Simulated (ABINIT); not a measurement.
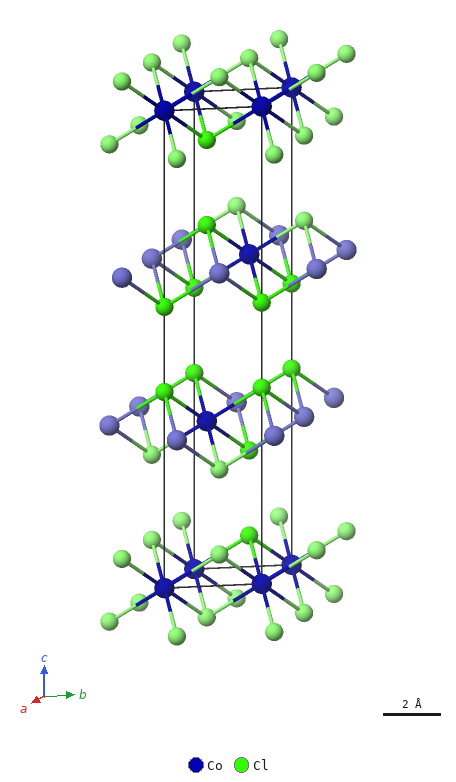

Figure 1. The input geometry (ball-and-stick view of the cell 3 times as large as that of the calculation, set on its symmetry axes, seen slightly off an axis; neighbours outside the cell are drawn fainter). An atom can appear more than once, as a periodic image. Near neighbours in the periodic cell (some may lie outside the picture): Co has 6 Cl at 2.45 Å; Cl has 3 Co at 2.45 Å.

## CoCl2: band-structure run (part 1 of 4)

System: CoCl2 (R-3m, 3 atoms in the cell).
Method: Kohn-Sham DFT of a periodic cell, LDA, JTH PAW LDA v2.0, spin-polarised (ABINIT 10.8.3).

The structure derives from an entry of the Crystallography Open Database.

Input:
```
# Datasets: ground state, then fixed potential
ndtset 2

# Pseudopotentials
pp_dirpath "./"
pseudos "Co.LDA_PW-JTH.xml, Cl.LDA_PW-JTH.xml"

# Structure
acell 6.1391847812 6.1391847812 6.1391847812 Angstrom
rprim
     0.2893706678     0.1670682330     0.9425247064
    -0.2893706678     0.1670682330     0.9425247064
     0.0000000000    -0.3341364659     0.9425247064
ntypat 2
znucl 27 17
natom 3
typat 1 2 2
xred
     0.0000000000     0.0000000000     0.0000000000
     0.4108666667     0.4108666667     0.4108666667
     0.5891333333     0.5891333333     0.5891333333

# Plane-wave basis
ecut 26.0
pawecutdg 48.0

# Exchange and correlation
ixc 7

# Bands and occupations
occopt 3
tsmear 0.05 eV

# Spin
nsppol 2
spinat
     0.0000000000     0.0000000000     2.0000000000
     0.0000000000     0.0000000000     0.0000000000
     0.0000000000     0.0000000000     0.0000000000

# SCF cycle
nstep 100

# Output
iomode 3
prtwf 0
prteig 0
prtebands 0
enunit 1
prtden1 1

# Dataset 1
kptopt1 1
ngkpt1 8 8 8
nshiftk1 1
shiftk1 0.0 0.0 0.0
nband1 20
tolvrs1 1.0e-9

# Dataset 2: bands along G-L-B1
iscf2 -2
getden2 1
nband2 26
nbdbuf2 4
tolwfr2 1.0e-11
kptopt2 -2
ndivsm2 5
prteig2 1
prtvol2 -3
kptbounds2
     0.0000000000     0.0000000000     0.0000000000
     0.5000000000     0.0000000000     0.0000000000
     0.5000000000     0.1876131448    -0.1876131448
```

Hardware: 4 threads of Arm Neoverse V2, 24 GiB of memory available, shared host.

Run as:
```bash
mpirun --bind-to none -np 4 abinit run.abi > log 2>&1
```

The program's output:
```
.Version 10.8.3 of ABINIT
 DATASET    1 : space group R-3 m (#166); Bravais hR (rhombohedral)
================================================================================
 Values of the parameters that define the memory need for DATASET  1.
     intxc =       0    ionmov =       0      iscf =      17    lmnmax =      18
     lnmax =       6     mgfft =      54  mpssoang =       3    mqgrid =    3001
     natom =       3  nloc_mem =       2    nspden =       2   nspinor =       1
    nsppol =       2      nsym =      12    n1xccc =       1    ntypat =       2
    occopt =       3   xclevel =       1
       mpw =        2722          nfft =      157464          nkpt =          65
Pmy_natom=         1
 PAW method is used; the additional fine FFT grid is defined by:
   mgfftf=        75    nfftf =    421875
================================================================================
================================================================================

 DATASET    2 : space group R-3 m (#166); Bravais hR (rhombohedral)
================================================================================
 Values of the parameters that define the memory need for DATASET  2.
     intxc =       0    ionmov =       0      iscf =      -2    lmnmax =      18
     lnmax =       6     mgfft =      54  mpssoang =       3    mqgrid =    3001
     natom =       3  nloc_mem =       2    nspden =       2   nspinor =       1
    nsppol =       2      nsym =      12    n1xccc =       1    ntypat =       2
    occopt =       3   xclevel =       1
       mpw =        2730          nfft =      157464          nkpt =          14
Pmy_natom=         1
 PAW method is used; the additional fine FFT grid is defined by:
   mgfftf=        75    nfftf =    421875
================================================================================
================================================================================

--------------------------------------------------------------------------------
------------- Echo of variables that govern the present computation ------------
--------------------------------------------------------------------------------
 -outvars: echo values of preprocessed input variables --------
            acell      1.1601377873E+01  1.1601377873E+01  1.1601377873E+01 Bohr
              amu      5.89332000E+01  3.54527000E+01
             ecut      2.60000000E+01 Hartree
           enunit           1
           getden1          0
           getden2          1
             iscf1         17
             iscf2         -2
              ixc           7
           jdtset        1    2
           kptopt1          1
           kptopt2         -2
         kptrlatt        8    0    0      0    8    0      0    0    8
          kptrlen1     5.37135754E+01
          kptrlen2     3.00000000E+01
            natom           3
            nband1         20
            nband2         26
           nbdbuf1          0
           nbdbuf2          4
           ndtset           2
           ndivsm1          0
           ndivsm2          5
            ngfft          54      54      54
          ngfftdg          75      75      75
             nkpt1         65
             nkpt2         14
           nspden           2
           nsppol           2
            nstep         100
             nsym          12
           ntypat           2
           occopt           3
        pawecutdg      4.80000000E+01 Hartree
        prtebands           0
           prteig1          0
           prteig2          1
           prtvol1          0
           prtvol2         -3
            prtwf           0
            rprim      2.8937066780E-01  1.6706823300E-01  9.4252470640E-01
                      -2.8937066780E-01  1.6706823300E-01  9.4252470640E-01
                       0.0000000000E+00 -3.3413646590E-01  9.4252470640E-01
           shiftk1     0.00000000E+00  0.00000000E+00  0.00000000E+00
           shiftk2     5.00000000E-01  5.00000000E-01  5.00000000E-01
          spgroup         166
           spinat      0.0000000000E+00  0.0000000000E+00  2.0000000000E+00
                       0.0000000000E+00  0.0000000000E+00  0.0000000000E+00
                       0.0000000000E+00  0.0000000000E+00  0.0000000000E+00
           tolvrs1     1.00000000E-09
           tolvrs2     0.00000000E+00
           tolwfr1     0.00000000E+00
           tolwfr2     1.00000000E-11
           tsmear      1.83746611E-03 Hartree
            typat      1  2  2
           useylm           1
           xangst      0.0000000000E+00  0.0000000000E+00  0.0000000000E+00
                      -4.7124058681E-17  2.5223858616E-10  7.1322344674E+00
                      -5.1491501474E-17  3.6167953058E-10  1.0226765533E+01
            xcart      0.0000000000E+00  0.0000000000E+00  0.0000000000E+00
                      -8.9051564849E-17  4.7666184622E-10  1.3477969809E+01
                      -9.7304835598E-17  6.8347525814E-10  1.9325786011E+01
             xred      0.0000000000E+00  0.0000000000E+00  0.0000000000E+00
                       4.1086666670E-01  4.1086666670E-01  4.1086666670E-01
                       5.8913333330E-01  5.8913333330E-01  5.8913333330E-01
            znucl       27.00000   17.00000

================================================================================

 chkinp: Checking input parameters for consistency, jdtset=   1.

 chkinp: Checking input parameters for consistency, jdtset=   2.

================================================================================
== DATASET  1 ==================================================================

--- !DatasetInfo
iteration_state: {dtset: 1, }
dimensions: {natom: 3, nkpt: 65, mband: 20, nsppol: 2, nspinor: 1, nspden: 2, mpw: 2722, }
cutoff_energies: {ecut:  26.0, pawecutdg:  48.0, }
electrons: {nelect:   3.10000000E+01, charge:   0.00000000E+00, occopt:   3.00000000E+00, tsmear:   1.83746611E-03, }
meta: {optdriver: 0, ionmov: 0, optcell: 0, iscf: 17, paral_kgb: 0, }
...

 Exchange-correlation functional for the present dataset will be:
  LDA: Perdew-Wang 92 LSD fit to Ceperley-Alder data - ixc=7
  J.P.Perdew and Y.Wang, PRB 45, 13244 (1992)

 Real(R)+Recip(G) space primitive vectors, cartesian coordinates (Bohr,Bohr^-1):
 R(1)=  3.3570985  1.9382217 10.9345853  G(1)=  0.1489381  0.0859895  0.0304843
 R(2)= -3.3570985  1.9382217 10.9345853  G(2)= -0.1489381  0.0859895  0.0304843
 R(3)=  0.0000000 -3.8764434 10.9345853  G(3)=  0.0000000 -0.1719790  0.0304843
 Unit cell volume ucvol=  4.2689503E+02 bohr^3
 Angles (23,13,12)=  3.36405652E+01  3.36405652E+01  3.36405652E+01 degrees

 Coarse grid specifications (used for wave-functions):

 getcut: wavevector=  0.0000  0.0000  0.0000  ngfft=  54  54  54
         ecut(hartree)=     26.000   => boxcut(ratio)=   2.02926

 Fine grid specifications (used for densities):

 getcut: wavevector=  0.0000  0.0000  0.0000  ngfft=  75  75  75
         ecut(hartree)=     48.000   => boxcut(ratio)=   2.04533

--- Pseudopotential description ------------------------------------------------
- pspini: atom type   1  psp file is ./Co.LDA_PW-JTH.xml
 Pseudopotential format is: paw10
 basis_size (lnmax)=  6 (lmn_size= 18), orbitals=   0   0   1   1   2   2
 Spheres core radius: rc_sph= 2.10903434
 Shapefunction is SIN type: shapef(r)=[sin(pi*r/rshp)/(pi*r/rshp)]**2
 Radius for shape functions =  1.60384542
 Compensation charge density is not taken into account in XC energy/potential

- pspini: atom type   2  psp file is ./Cl.LDA_PW-JTH.xml
 Pseudopotential format is: paw10
 basis_size (lnmax)=  4 (lmn_size=  8), orbitals=   0   0   1   1
 Spheres core radius: rc_sph= 1.80364889
 Shapefunction is SIN type: shapef(r)=[sin(pi*r/rshp)/(pi*r/rshp)]**2
 Radius for shape functions =  1.25423680
 Compensation charge density is not taken into account in XC energy/potential

   7.21212727E+02                                ecore*ucvol(ha*bohr**3)
--------------------------------------------------------------------------------

================================================================================

--- !BeginCycle
iteration_state: {dtset: 1, }
solver: {iscf: 17, nstep: 100, nline: 4, wfoptalg: 10, }
tolerances: {tolvrs: 1.00E-09, }
...

     iter   Etot(hartree)      deltaE(h)  residm     nres2   difmagsph maxmagsph
 ETOT  1  -172.82961530630    -1.728E+02 2.993E+01 1.998E+02 7.380E-01 7.380E-01
 ETOT  2  -176.97383177393    -4.144E+00 2.056E-01 1.247E+02 3.597E-01 1.098E+00
 ETOT  3  -176.91993243186     5.390E-02 8.414E-02 5.260E+01 1.197E+00 2.294E+00
 ETOT  4  -176.91556095230     4.371E-03 2.821E-02 3.994E+01 8.642E-01 1.430E+00
 ETOT  5  -176.91036384379     5.197E-03 3.427E-02 2.464E+01 1.026E+00 2.457E+00
 ETOT  6  -176.91540687008    -5.043E-03 2.504E-02 1.718E+01 1.965E-02 2.476E+00
 ETOT  7  -176.91385827843     1.549E-03 1.042E-02 1.955E+01 1.272E-02 2.464E+00
 ETOT  8  -176.91545653597    -1.598E-03 8.914E-03 6.286E+00 1.798E-02 2.472E+00
 ETOT  9  -176.91410630028     1.350E-03 1.309E-02 6.118E-01 2.325E-02 2.449E+00
 ETOT 10  -176.91469238071    -5.861E-04 7.569E-03 2.224E-01 1.031E-02 2.459E+00
 ETOT 11  -176.91490273529    -2.104E-04 5.065E-03 5.274E-02 2.203E-03 2.457E+00
 ETOT 12  -176.91499453519    -9.180E-05 2.723E-03 1.582E-02 3.771E-03 2.453E+00
 ETOT 13  -176.91507591794    -8.138E-05 4.398E-03 7.514E-03 2.980E-04 2.453E+00
 ETOT 14  -176.91511777161    -4.185E-05 2.304E-03 2.332E-03 2.483E-03 2.456E+00
 ETOT 15  -176.91513019089    -1.242E-05 3.373E-03 6.501E-04 6.433E-04 2.455E+00
 ETOT 16  -176.91513222530    -2.034E-06 1.043E-03 3.867E-04 3.258E-04 2.455E+00
 ETOT 17  -176.91513407904    -1.854E-06 1.454E-03 7.299E-05 2.096E-04 2.455E+00
 ETOT 18  -176.91513443761    -3.586E-07 4.001E-04 2.822E-05 1.932E-04 2.455E+00
 ETOT 19  -176.91513447386    -3.625E-08 4.841E-04 6.174E-06 1.340E-04 2.455E+00
 ETOT 20  -176.91513447738    -3.516E-09 1.344E-04 1.931E-06 5.275E-05 2.455E+00
 ETOT 21  -176.91513447785    -4.741E-10 1.753E-04 4.491E-07 2.264E-05 2.455E+00
 ETOT 22  -176.91513447796    -1.074E-10 1.267E-04 5.796E-08 2.509E-06 2.455E+00
 ETOT 23  -176.91513447804    -8.353E-11 1.608E-04 7.415E-09 9.406E-07 2.455E+00
 ETOT 24  -176.91513447805    -8.072E-12 1.204E-04 1.080E-09 6.650E-07 2.455E+00
 ETOT 25  -176.91513447805    -1.222E-12 1.432E-04 3.285E-10 4.242E-07 2.455E+00

 At SCF step   25       nres2   =  3.28E-10 < tolvrs=  1.00E-09 =>converged.

 Cartesian components of stress tensor (hartree/bohr^3)
  sigma(1 1)=  2.79155045E-04  sigma(3 2)= -1.49835166E-13
  sigma(2 2)=  2.79155044E-04  sigma(3 1)=  0.00000000E+00
  sigma(3 3)=  1.14985928E-04  sigma(2 1)=  0.00000000E+00

--- !ResultsGS
iteration_state: {dtset: 1, }
comment   : Summary of ground state results
lattice_vectors:
- [  3.3570985,   1.9382217,  10.9345853, ]
- [ -3.3570985,   1.9382217,  10.9345853, ]
- [  0.0000000,  -3.8764434,  10.9345853, ]
lattice_lengths: [  11.60138,   11.60138,   11.60138, ]
lattice_angles: [ 33.641,  33.641,  33.641, ] # degrees, (23, 13, 12)
lattice_volume:   4.2689503E+02
convergence: {deltae: -1.222E-12, res2:  3.285E-10, residm:  1.432E-04, diffor: null, }
etotal    :  -1.76915134E+02
entropy   :   0.00000000E+00
fermie    :   1.45201269E-01
cartesian_stress_tensor: # hartree/bohr^3
- [  2.79155045E-04,   0.00000000E+00,   0.00000000E+00, ]
- [  0.00000000E+00,   2.79155044E-04,  -1.49835166E-13, ]
- [  0.00000000E+00,  -1.49835166E-13,   1.14985928E-04, ]
pressure_GPa:  -6.6030E+00
xred      :
- [  0.0000E+00,   0.0000E+00,   0.0000E+00, Co]
- [  4.1087E-01,   4.1087E-01,   4.1087E-01, Cl]
- [  5.8913E-01,   5.8913E-01,   5.8913E-01, Cl]
cartesian_forces: # hartree/bohr
- [ -0.00000000E+00,  -0.00000000E+00,  -0.00000000E+00, ]
- [ -3.29286993E-18,  -1.20370625E-17,  -1.94815000E-02, ]
- [  3.29286993E-18,   1.20370625E-17,   1.94815000E-02, ]
force_length_stats: {min:   0.00000000E+00, max:   1.94815000E-02, mean:   1.29876667E-02, }
...

 Integrated electronic and magnetization densities in atomic spheres:
 ------------------------------------------------------------------------------------------------------------
 Radius=ratsph(iatom), smearing ratsm=  0.0000. Diff(up-dn)=approximate z local magnetic moment.
    Atom    Radius    up_density   dn_density  Total(up+dn)  Diff(up-dn)
    1 Co   2.10903     8.843656     6.388574     15.232230     2.455082
    2 Cl   1.80365     2.246148     2.070333      4.316481     0.175816
    3 Cl   1.80365     2.246148     2.070333      4.316481     0.175816
 ------------------------------------------------------------------------------------------------------------
  Sum:                13.335953    10.529239     23.865192     2.806713
 Total magnetization (from the atomic spheres):                2.806713
 Total magnetization (exact up - dn):                          2.999935

================================================================================

 ----iterations are completed or convergence reached----

 Mean square residual over all n,k,spin=   12.160E-08; max=  14.317E-05
 reduced coordinates (array xred) for    3 atoms
       0.000000000000      0.000000000000      0.000000000000
       0.410866666700      0.410866666700      0.410866666700
       0.589133333300      0.589133333300      0.589133333300
 rms dE/dt=  1.7393E-01; max dE/dt=  2.1302E-01; dE/dt below (all hartree)
    1       0.000000000000      0.000000000000      0.000000000000
    2       0.213022122832      0.213022122832      0.213022122832
    3      -0.213022122832     -0.213022122832     -0.213022122832

 cartesian coordinates (angstrom) at end:
    1      0.00000000000000     0.00000000000000     0.00000000000000
    2     -0.00000000000000     0.00000000025224     7.13223446737170
    3     -0.00000000000000     0.00000000036168    10.22676553293594

 cartesian forces (hartree/bohr) at end:
    1     -0.00000000000000    -0.00000000000000    -0.00000000000000
    2     -0.00000000000000    -0.00000000000000    -0.01948149998433
    3      0.00000000000000     0.00000000000000     0.01948149998433
 frms,max,avg= 9.1836672E-03 1.9481500E-02   0.000E+00  0.000E+00  0.000E+00 h/b

 cartesian forces (eV/Angstrom) at end:
    1     -0.00000000000000    -0.00000000000000    -0.00000000000000
    2     -0.00000000000000    -0.00000000000000    -1.00177900741337
    3      0.00000000000000     0.00000000000000     1.00177900741337
 frms,max,avg= 4.7224315E-01 1.0017790E+00   0.000E+00  0.000E+00  0.000E+00 e/A
 length scales= 11.601377872809 11.601377872809 11.601377872809 bohr
              =  6.139184781200  6.139184781200  6.139184781200 angstroms
 Fermi (or HOMO) energy (eV) =   3.95113   Average Vxc (eV)=  -9.67398
 Eigenvalues (   eV  ) for nkpt=  65  k points, SPIN UP:
 kpt#   1, nband= 20, wtk=  0.00195, kpt=  0.0000  0.0000  0.0000 (reduced coord)
 -91.71889  -55.45040  -55.35547  -55.35547  -12.06555  -10.99607   -1.95766   -0.42604
  -0.42604    1.56442    1.56442    1.70419    1.70419    1.74684    2.33890    3.57055
   3.57055    7.44080    9.49201   12.41123
 prteigrs : prtvol=0 or 1, do not print more k-points.

 Eigenvalues (   eV  ) for nkpt=  65  k points, SPIN DOWN:
 kpt#   1, nband= 20, wtk=  0.00195, kpt=  0.0000  0.0000  0.0000 (reduced coord)
 -88.92585  -52.70641  -52.66619  -52.66619  -11.81734  -10.74275   -1.62830    0.67618
   0.67618    1.94697    1.94697    2.58835    3.52673    3.52673    3.80731    5.34257
   5.34257    7.76041    9.70711   12.74674
 prteigrs : prtvol=0 or 1, do not print more k-points.

--- !EnergyTerms
iteration_state     : {dtset: 1, }
comment             : Components of total free energy in Hartree
kinetic             :  2.44721516667492E+01
hartree             :  7.36060328529523E+01
xc                  : -1.22354261606266E+01
Ewald energy        : -8.27461510806506E+01
psp_core            :  1.68943810405693E+00
local_psp           : -2.13053242217725E+02
PAW spherical_terms :  3.13539130486845E+01
internal            : -1.76913283786560E+02
'-kT*entropy'       : -1.85103527848541E-03
total_energy        : -1.76915134821838E+02
total_energy_eV     : -4.81410606639684E+03
...
```

Run time: the LDA band structure behind this (3 atoms in its input) took 3.8 min of wall time on 4 MPI ranks of Arm Neoverse V2. The machine was shared with other jobs, which can slow a run.
